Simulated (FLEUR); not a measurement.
# Magnetic state of Mn3InC from several starts, part 2 of 3

Does Mn3InC prefer parallel or opposed moments?

FLEUR MaX-R8.1; PBE; all-electron FLAPW, Dirac cores, scalar-relativistic bands.

So far. Step 2 (Order 1, typed as ferro +++): After 34 cycles the largest moment stands at 2.08 μB.

**3. Start 2: antiferro q=(1/2,1/2,1/2) +-+-+-**

Reversing part of the moments tests the sign of the couplings between them.

This order needs a doubled cell of 10 atoms. The mesh is halved along the doubled vector, so that both cells sample the same points. The k list default-1 (kpts.xml, not shown) is a Γ-centred 4×8×8 mesh.

inp.xml

```
<?xml version="1.0" encoding="UTF-8" standalone="no"?>
<fleurInput fleurInputVersion="0.39">
   <comment>
      Mn3InC
   </comment>
   <calculationSetup>
      <cutoffs Kmax="4.4" Gmax="13.2" GmaxXC="13.2" numbands="0"/>
      <scfLoop itmax="90" minDistance="0.00002" maxIterBroyd="15" imix="Anderson" alpha="0.05" precondParam="0.0" spinf="2.0" sdNocoIR="T"/>
      <coreElectrons ctail="T" frcor="F" kcrel="0" coretail_lmax="0"/>
      <xcFunctional name="pbe" relativisticCorrections="F"/>
      <magnetism jspins="2"/>
      <soc l_soc="F" theta="0.0" phi="0.0" spav="F"/>
      <expertModes spex="0" secvar="F"/>
      <geometryOptimization l_f="F" forcealpha="1.0" forcemix="BFGS" epsdisp="0.00001" epsforce="0.00001"/>
      <ldaU l_linMix="F" mixParam="0.05" spinf="1.0"/>
   </calculationSetup>
   <cell>
      <bzIntegration valenceElectrons="124.0" mode="hist" fermiSmearingEnergy="0.00183747">
         <kPointListSelection listName="default-1"/>
         <xi:include xmlns:xi="http://www.w3.org/2001/XInclude" href="kpts.xml"> </xi:include>
      </bzIntegration>
      <xi:include xmlns:xi="http://www.w3.org/2001/XInclude" href="sym.xml"> </xi:include>
      <bulkLattice scale="1.0">
         <bravaisMatrix>
            <row-1>   14.9237908155873171     0.0000000000000000     0.0000000000000000</row-1>
            <row-2>    7.4618954077936586     7.4618954077936586     0.0000000000000000</row-2>
            <row-3>    7.4618954077936586     0.0000000000000000     7.4618954077936586</row-3>
         </bravaisMatrix>
      </bulkLattice>
   </cell>
   <atomSpecies>
      <species name="Manganese 3.502" element="Mn" atomicNumber="25">
         <mtSphere radius="2.32" gridPoints="767" logIncrement="0.016"/>
         <atomicCutoffs lmax="8" lnonsphr="6"/>
         <electronConfig flipSpins="F">
            <coreConfig>(1s1/2) (2s1/2) (2p1/2) (2p3/2)</coreConfig>
            <valenceConfig>(3s1/2) (3p1/2) (3p3/2) (4s1/2) (3d3/2) (3d5/2)</valenceConfig>
            <stateOccupation state="(3d3/2)" spinUp="1.251" spinDown="0.749"/>
            <stateOccupation state="(3d5/2)" spinUp="3.0" spinDown="0.0"/>
         </electronConfig>
         <energyParameters s="4" p="4" d="3" f="4"/>
         <lo type="SCLO" l="0" n="3" eDeriv="0"/>
         <lo type="SCLO" l="1" n="3" eDeriv="0"/>
      </species>
      <species name="Manganese -3.502" element="Mn" atomicNumber="25">
         <mtSphere radius="2.32" gridPoints="767" logIncrement="0.016"/>
         <atomicCutoffs lmax="8" lnonsphr="6"/>
         <electronConfig flipSpins="F">
            <coreConfig>(1s1/2) (2s1/2) (2p1/2) (2p3/2)</coreConfig>
            <valenceConfig>(3s1/2) (3p1/2) (3p3/2) (4s1/2) (3d3/2) (3d5/2)</valenceConfig>
            <stateOccupation state="(3d3/2)" spinUp="0.749" spinDown="1.251"/>
            <stateOccupation state="(3d5/2)" spinUp="0.0" spinDown="3.0"/>
         </electronConfig>
         <energyParameters s="4" p="4" d="3" f="4"/>
         <lo type="SCLO" l="0" n="3" eDeriv="0"/>
         <lo type="SCLO" l="1" n="3" eDeriv="0"/>
      </species>
      <species name="Indium (In)" element="In" atomicNumber="49">
         <mtSphere radius="2.8" gridPoints="925" logIncrement="0.014"/>
         <atomicCutoffs lmax="10" lnonsphr="8"/>
         <electronConfig flipSpins="F">
            <coreConfig>(1s1/2) (2s1/2) (2p1/2) (2p3/2) (3s1/2) (3p1/2) (3p3/2) (4s1/2) (3d3/2) (3d5/2) (4p1/2) (4p3/2)</coreConfig>
            <valenceConfig>(5s1/2) (4d3/2) (4d5/2) (5p1/2) (5p3/2)</valenceConfig>
            <stateOccupation state="(5p1/2)" spinUp="0.166667" spinDown="0.166667"/>
            <stateOccupation state="(5p3/2)" spinUp="0.333333" spinDown="0.333333"/>
         </electronConfig>
         <energyParameters s="5" p="5" d="5" f="4"/>
         <lo type="SCLO" l="2" n="4" eDeriv="0"/>
      </species>
      <species name="Carbon (C)" element="C" atomicNumber="6">
         <mtSphere radius="1.31" gridPoints="433" logIncrement="0.023"/>
         <atomicCutoffs lmax="6" lnonsphr="4"/>
         <electronConfig flipSpins="F">
            <coreConfig>(1s1/2)</coreConfig>
            <valenceConfig>(2s1/2) (2p1/2) (2p3/2)</valenceConfig>
            <stateOccupation state="(2p1/2)" spinUp="0.333333" spinDown="0.333333"/>
            <stateOccupation state="(2p3/2)" spinUp="0.666667" spinDown="0.666667"/>
         </electronConfig>
         <energyParameters s="2" p="2" d="3" f="4"/>
      </species>
   </atomSpecies>
   <atomGroups>
      <atomGroup species="Manganese 3.502">
         <relPos label="                   1">.0000000000 .0000000000 .0000000000</relPos>
         <force calculate="T" relaxXYZ="TTT"/>
      </atomGroup>
      <atomGroup species="Manganese -3.502">
         <relPos label="                   2">1.000/2.000 .0000000000 .0000000000</relPos>
         <force calculate="T" relaxXYZ="TTT"/>
      </atomGroup>
      <atomGroup species="Manganese 3.502">
         <relPos label="                   3">1.000/2.000 .0000000000 1.000/2.000</relPos>
         <relPos label="                   5">1.000/2.000 1.000/2.000 .0000000000</relPos>
         <force calculate="T" relaxXYZ="TTT"/>
      </atomGroup>
      <atomGroup species="Manganese -3.502">
         <relPos label="                   4">.0000000000 .0000000000 1.000/2.000</relPos>
         <relPos label="                   6">.0000000000 1.000/2.000 .0000000000</relPos>
         <force calculate="T" relaxXYZ="TTT"/>
      </atomGroup>
      <atomGroup species="Indium (In)">
         <relPos label="                   7">1.000/2.000 1.000/2.000 1.000/2.000</relPos>
         <force calculate="T" relaxXYZ="TTT"/>
      </atomGroup>
      <atomGroup species="Indium (In)">
         <relPos label="                   8">.0000000000 1.000/2.000 1.000/2.000</relPos>
         <force calculate="T" relaxXYZ="TTT"/>
      </atomGroup>
      <atomGroup species="Carbon (C)">
         <relPos label="                   9">-1.000/4.000 .0000000000 .0000000000</relPos>
         <relPos label="                  10">1.000/4.000 .0000000000 .0000000000</relPos>
         <force calculate="T" relaxXYZ="TTT"/>
      </atomGroup>
   </atomGroups>
   <output dos="F" band="F" slice="F">
      <bandDOS minEnergy="-.5*Htr" maxEnergy="0.5*Htr" sigma="0.015" storeEVData="T"/>
      <plotting iplot="0" polar="F">
         <plot TwoD="T" vec1="  1.0  0.0  0.0" vec2="  0.0  1.0  0.0" vec3="  0.0  0.0  1.0" zero="  0.0  0.0  0.0" file="plot"/>
      </plotting>
      <moessbauerParams electricFieldGradient="F" isomerShift="F" coreHyperfine="F" valenceHyperfine="F"/>
   </output>
</fleurInput>
```

crystal.txt

```
Mn3InC
&input film=F cartesian=F /
7.89733000000  0.00000000000  0.00000000000
3.94866500000  3.94866500000  0.00000000000
3.94866500000  0.00000000000  3.94866500000
1.8897261246
1.0 1.0 1.0

10
25 0.25000000000  0.00000000000  0.00000000000 : 3.502
25 0.75000000000  0.00000000000  0.00000000000 : -3.502
25 0.75000000000  0.00000000000  0.50000000000 : 3.502
25 0.25000000000  0.00000000000  0.50000000000 : -3.502
25 0.75000000000  0.50000000000  0.00000000000 : 3.502
25 0.25000000000  0.50000000000  0.00000000000 : -3.502
49 0.75000000000  0.50000000000  0.50000000000
49 0.25000000000  0.50000000000  0.50000000000
6 0.00000000000  0.00000000000  0.00000000000
6 0.50000000000  0.00000000000  0.00000000000

&kpt div1=4 div2=8 div3=8 gamma=T /
```

Launch:

```bash
$ OMP_NUM_THREADS=1 inpgen -f crystal.txt > inpgen.log  # inp.xml is then edited as shown
$ OMP_NUM_THREADS=1 mpirun -n 8 fleur_MPI > fleur.log
```

The log of the run:

```text
[banner, memory and clock lines left out]
Welcome to FLEUR        (www.flapw.de)
      MaX-Release 8.1          (www.max-centre.eu)

 ========== k-point set info ==========
 Selected k-point list: default-1
 k-point list type: mesh
 0 x 0 x 0
 Number of k points: 80

 [... set-up left out ...]
 Iteration:     1   Distance:      21.23827117 me/bohr^3
Nuclear radius smaller than smallest radial mesh point for atom type 7 -- skipping its core isomer shift
 Iteration:     2   Distance:      17.90373067 me/bohr^3
Nuclear radius smaller than smallest radial mesh point for atom type 7 -- skipping its core isomer shift
 Iteration:     3   Distance:      11.47458349 me/bohr^3
Nuclear radius smaller than smallest radial mesh point for atom type 7 -- skipping its core isomer shift
 Iteration:     4   Distance:      10.89942296 me/bohr^3
Nuclear radius smaller than smallest radial mesh point for atom type 7 -- skipping its core isomer shift
 Iteration:     5   Distance:       8.45947757 me/bohr^3
Nuclear radius smaller than smallest radial mesh point for atom type 7 -- skipping its core isomer shift
 Iteration:     6   Distance:       6.33052721 me/bohr^3
Nuclear radius smaller than smallest radial mesh point for atom type 7 -- skipping its core isomer shift
 Iteration:     7   Distance:       4.47164418 me/bohr^3
Nuclear radius smaller than smallest radial mesh point for atom type 7 -- skipping its core isomer shift
 Iteration:     8   Distance:       4.02816353 me/bohr^3
Nuclear radius smaller than smallest radial mesh point for atom type 7 -- skipping its core isomer shift
[... lines left out ...]
Nuclear radius smaller than smallest radial mesh point for atom type 7 -- skipping its core isomer shift
 Iteration:    17   Distance:       0.88024908 me/bohr^3
Nuclear radius smaller than smallest radial mesh point for atom type 7 -- skipping its core isomer shift
 Iteration:    18   Distance:       0.66099885 me/bohr^3
Nuclear radius smaller than smallest radial mesh point for atom type 7 -- skipping its core isomer shift
 Iteration:    19   Distance:       0.49856494 me/bohr^3
Nuclear radius smaller than smallest radial mesh point for atom type 7 -- skipping its core isomer shift
 Iteration:    20   Distance:       0.46731598 me/bohr^3
Nuclear radius smaller than smallest radial mesh point for atom type 7 -- skipping its core isomer shift
 Iteration:    21   Distance:       0.35409155 me/bohr^3
Nuclear radius smaller than smallest radial mesh point for atom type 7 -- skipping its core isomer shift
 Iteration:    22   Distance:       0.23379730 me/bohr^3

--- out.xml (last complete iteration) ---
<iteration numberForCurrentRun="   22" overallNumber="   22">
         [... left out ...]
         <bandgap value="0.0000124250" units="eV"/>
         <sumValenceSingleParticleEnergies value="-62.2901011129" units="Htr"/>
         <FermiEnergy value="0.4319451643" units="Htr"/>
         [... left out ...]
         <magneticMomentsInMTSpheres units="muBohr">
            <globalMagMoment atomType="1" vec="0.00000   0.00000   1.87359"/>
            <globalMagMoment atomType="2" vec="0.00000   0.00000  -1.87328"/>
            <globalMagMoment atomType="3" vec="0.00000   0.00000   1.87313"/>
            <globalMagMoment atomType="4" vec="0.00000   0.00000  -1.87329"/>
            <globalMagMoment atomType="5" vec="0.00000   0.00000   0.00374"/>
            <globalMagMoment atomType="6" vec="0.00000   0.00000  -0.00374"/>
            <globalMagMoment atomType="7" vec="0.00000   0.00000   0.00000"/>
         </magneticMomentsInMTSpheres>
         [... left out ...]
         <totalEnergy value="   -18794.7421634300" units="Htr">
            <sumOfEigenvalues value="   -11117.3643973644">
               <coreElectrons value="-11055.0742962515"/>
               <valenceElectrons value="-62.2901011129"/>
            </sumOfEigenvalues>
         [... left out ...]
            <freeEnergy value="-18794.7455782629"/>
            <extrapolationTo0K value="-18794.7438708465"/>
         </totalEnergy>
         <densityConvergence units="me/bohr^3">
            <chargeDensity spin="1" distance="0.1451356897"/>
            <chargeDensity spin="2" distance="0.1452167198"/>
            <overallChargeDensity distance="0.1721724439"/>
            <spinDensity distance="0.2337973007"/>
         </densityConvergence>
      </iteration>
```

The job ended (8 MPI ranks of Intel Xeon Platinum 8259CL at 2.50GHz (Skylake/Cascade Lake), shared host).

The run was cut off at its time limit.

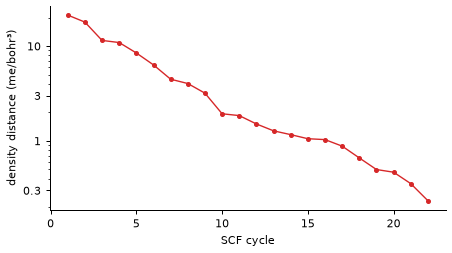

Distance of input and output densities by cycle.

After 22 cycles the density distance stands at 0.23 me/bohr³, still falling.

**4. Order 3, typed as antiferro q=(0,0,1/2) +-+-+-**

Another pattern of signs weighs the neighbour shells otherwise.

This order needs a doubled cell of 10 atoms. The mesh is halved along the doubled vector, so that both cells sample the same points. The k list default-1 (kpts.xml, not shown) is a Γ-centred 8×8×4 mesh.

inp.xml: that of step 3 with these lines changed.

```diff
@@ -24,5 +24,5 @@
          <bravaisMatrix>
-            <row-1>   14.9237908155873171     0.0000000000000000     0.0000000000000000</row-1>
-            <row-2>    7.4618954077936586     7.4618954077936586     0.0000000000000000</row-2>
-            <row-3>    7.4618954077936586     0.0000000000000000     7.4618954077936586</row-3>
+            <row-1>    7.4618954077936586     0.0000000000000000     0.0000000000000000</row-1>
+            <row-2>    0.0000000000000000     7.4618954077936586     0.0000000000000000</row-2>
+            <row-3>    0.0000000000000000     0.0000000000000000    14.9237908155873171</row-3>
          </bravaisMatrix>
@@ -83,3 +83,4 @@
       <atomGroup species="Manganese 3.502">
-         <relPos label="                   1">.0000000000 .0000000000 .0000000000</relPos>
+         <relPos label="                   1">1.000/2.000 .0000000000 .0000000000</relPos>
+         <relPos label="                   5">.0000000000 1.000/2.000 .0000000000</relPos>
          <force calculate="T" relaxXYZ="TTT"/>
@@ -87,3 +88,4 @@
       <atomGroup species="Manganese -3.502">
-         <relPos label="                   2">1.000/2.000 .0000000000 .0000000000</relPos>
+         <relPos label="                   2">1.000/2.000 .0000000000 1.000/2.000</relPos>
+         <relPos label="                   6">.0000000000 1.000/2.000 1.000/2.000</relPos>
          <force calculate="T" relaxXYZ="TTT"/>
@@ -91,4 +93,3 @@
       <atomGroup species="Manganese 3.502">
-         <relPos label="                   3">1.000/2.000 .0000000000 1.000/2.000</relPos>
-         <relPos label="                   5">1.000/2.000 1.000/2.000 .0000000000</relPos>
+         <relPos label="                   3">.0000000000 .0000000000 1.000/4.000</relPos>
          <force calculate="T" relaxXYZ="TTT"/>
@@ -96,4 +97,3 @@
       <atomGroup species="Manganese -3.502">
-         <relPos label="                   4">.0000000000 .0000000000 1.000/2.000</relPos>
-         <relPos label="                   6">.0000000000 1.000/2.000 .0000000000</relPos>
+         <relPos label="                   4">.0000000000 .0000000000 -1.000/4.000</relPos>
          <force calculate="T" relaxXYZ="TTT"/>
@@ -101,3 +101,3 @@
       <atomGroup species="Indium (In)">
-         <relPos label="                   7">1.000/2.000 1.000/2.000 1.000/2.000</relPos>
+         <relPos label="                   7">1.000/2.000 1.000/2.000 1.000/4.000</relPos>
          <force calculate="T" relaxXYZ="TTT"/>
@@ -105,3 +105,3 @@
       <atomGroup species="Indium (In)">
-         <relPos label="                   8">.0000000000 1.000/2.000 1.000/2.000</relPos>
+         <relPos label="                   8">1.000/2.000 1.000/2.000 -1.000/4.000</relPos>
          <force calculate="T" relaxXYZ="TTT"/>
@@ -109,4 +109,7 @@
       <atomGroup species="Carbon (C)">
-         <relPos label="                   9">-1.000/4.000 .0000000000 .0000000000</relPos>
-         <relPos label="                  10">1.000/4.000 .0000000000 .0000000000</relPos>
+         <relPos label="                   9">.0000000000 .0000000000 .0000000000</relPos>
+         <force calculate="T" relaxXYZ="TTT"/>
+      </atomGroup>
+      <atomGroup species="Carbon (C)">
+         <relPos label="                  10">.0000000000 .0000000000 1.000/2.000</relPos>
          <force calculate="T" relaxXYZ="TTT"/>
```

crystal.txt

```
Mn3InC
&input film=F cartesian=F /
3.94866500000  0.00000000000  0.00000000000
0.00000000000  3.94866500000  0.00000000000
0.00000000000  0.00000000000  7.89733000000
1.8897261246
1.0 1.0 1.0

10
25 0.50000000000  0.00000000000  0.00000000000 : 3.502
25 0.50000000000  0.00000000000  0.50000000000 : -3.502
25 0.00000000000  0.00000000000  0.25000000000 : 3.502
25 0.00000000000  0.00000000000  0.75000000000 : -3.502
25 0.00000000000  0.50000000000  0.00000000000 : 3.502
25 0.00000000000  0.50000000000  0.50000000000 : -3.502
49 0.50000000000  0.50000000000  0.25000000000
49 0.50000000000  0.50000000000  0.75000000000
6 0.00000000000  0.00000000000  0.00000000000
6 0.00000000000  0.00000000000  0.50000000000

&kpt div1=8 div2=8 div3=4 gamma=T /
```

The log of the run:

```text
[banner, memory and clock lines left out]
Welcome to FLEUR        (www.flapw.de)
      MaX-Release 8.1          (www.max-centre.eu)

 ========== k-point set info ==========
 Selected k-point list: default-1
 k-point list type: mesh
 0 x 0 x 0
 Number of k points: 48

 [... set-up left out ...]
 Iteration:     1   Distance:      20.94125493 me/bohr^3
Nuclear radius smaller than smallest radial mesh point for atom type 7 -- skipping its core isomer shift
Nuclear radius smaller than smallest radial mesh point for atom type 8 -- skipping its core isomer shift
[...]
<sumOfEigenvalues value="   -11117.0379612018">
               <coreElectrons value="-11054.8414152929"/>
               <valenceElectrons value="-62.1965459089"/>
            </sumOfEigenvalues>
         [... left out ...]
            <freeEnergy value="-18794.7452947148"/>
            <extrapolationTo0K value="-18794.7435209211"/>
         </totalEnergy>
         <densityConvergence units="me/bohr^3">
            <chargeDensity spin="1" distance="0.3875248727"/>
            <chargeDensity spin="2" distance="0.3457980383"/>
            <overallChargeDensity distance="0.3084144602"/>
            <spinDensity distance="0.6666214377"/>
         </densityConvergence>
      </iteration>
```

8 MPI ranks.

The run was cut off at its time limit.

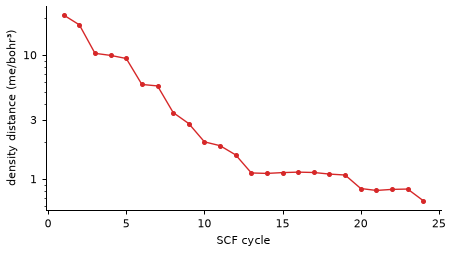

Distance of input and output densities by cycle.

After 24 cycles the density distance stands at 0.67 me/bohr³, above the threshold of 2e-05.

**5. Start 4: antiferro q=(0,0,1/2) +-+--+**

Reversing part of the moments tests the sign of the couplings between them.

This order needs a doubled cell of 10 atoms. The mesh is halved along the doubled vector, so that both cells sample the same points.

inp.xml: that of step 4 with these lines changed.

```diff
@@ -84,3 +84,3 @@
          <relPos label="                   1">1.000/2.000 .0000000000 .0000000000</relPos>
-         <relPos label="                   5">.0000000000 1.000/2.000 .0000000000</relPos>
+         <relPos label="                   6">.0000000000 1.000/2.000 1.000/2.000</relPos>
          <force calculate="T" relaxXYZ="TTT"/>
@@ -89,3 +89,3 @@
          <relPos label="                   2">1.000/2.000 .0000000000 1.000/2.000</relPos>
-         <relPos label="                   6">.0000000000 1.000/2.000 1.000/2.000</relPos>
+         <relPos label="                   5">.0000000000 1.000/2.000 .0000000000</relPos>
          <force calculate="T" relaxXYZ="TTT"/>
@@ -110,5 +110,2 @@
          <relPos label="                   9">.0000000000 .0000000000 .0000000000</relPos>
-         <force calculate="T" relaxXYZ="TTT"/>
-      </atomGroup>
-      <atomGroup species="Carbon (C)">
          <relPos label="                  10">.0000000000 .0000000000 1.000/2.000</relPos>
```

crystal.txt: that of step 4 with these lines changed.

```diff
@@ -13,4 +13,4 @@
 25 0.00000000000  0.00000000000  0.75000000000 : -3.502
-25 0.00000000000  0.50000000000  0.00000000000 : 3.502
-25 0.00000000000  0.50000000000  0.50000000000 : -3.502
+25 0.00000000000  0.50000000000  0.00000000000 : -3.502
+25 0.00000000000  0.50000000000  0.50000000000 : 3.502
 49 0.50000000000  0.50000000000  0.25000000000
```

The log of the run:

```text
[banner, memory and clock lines left out]
Welcome to FLEUR        (www.flapw.de)
      MaX-Release 8.1          (www.max-centre.eu)

 ========== k-point set info ==========
 Selected k-point list: default-1
 k-point list type: mesh
 0 x 0 x 0
 Number of k points: 48

 [... set-up left out ...]
 Iteration:     1   Distance:      20.97296898 me/bohr^3
Nuclear radius smaller than smallest radial mesh point for atom type 7 -- skipping its core isomer shift
 Iteration:     2   Distance:      17.54453124 me/bohr^3
[...]
<sumOfEigenvalues value="   -11116.8486880501">
               <coreElectrons value="-11054.7799954364"/>
               <valenceElectrons value="-62.0686926138"/>
            </sumOfEigenvalues>
         [... left out ...]
            <freeEnergy value="-18794.7437068266"/>
            <extrapolationTo0K value="-18794.7423002773"/>
         </totalEnergy>
         <densityConvergence units="me/bohr^3">
            <chargeDensity spin="1" distance="0.1839627185"/>
            <chargeDensity spin="2" distance="0.1864319358"/>
            <overallChargeDensity distance="0.2882201000"/>
            <spinDensity distance="0.2326531130"/>
         </densityConvergence>
      </iteration>
```

Hardware: 8 MPI ranks.

The run was cut off at its time limit.

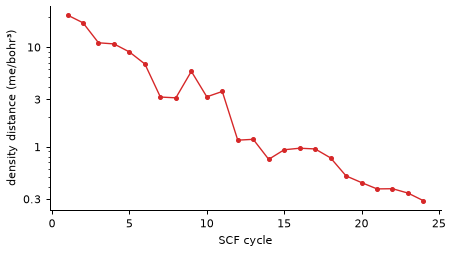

Distance of input and output densities by cycle.

After 24 cycles the density distance stands at 0.29 me/bohr³, above the threshold of 2e-05.

(Continued in part 3 of 3.)

[Logs and program files are shortened in this print: banners, set-up blocks, solver, clock and traceback lines can be left out without a mark of their own.]

[Logs are printed without paths, hosts, clocks, repeated set-up lines and the standing remarks that a program may print on its own settings, such as how far it seeks lower states.]

[Hosts, paths, dates, database ids (printed as entryN), source tags and the programs' standing remarks are cut or masked in the printed files.]

[Where a cell is said to come from a database of computed structures, the database is the Materials Project.]
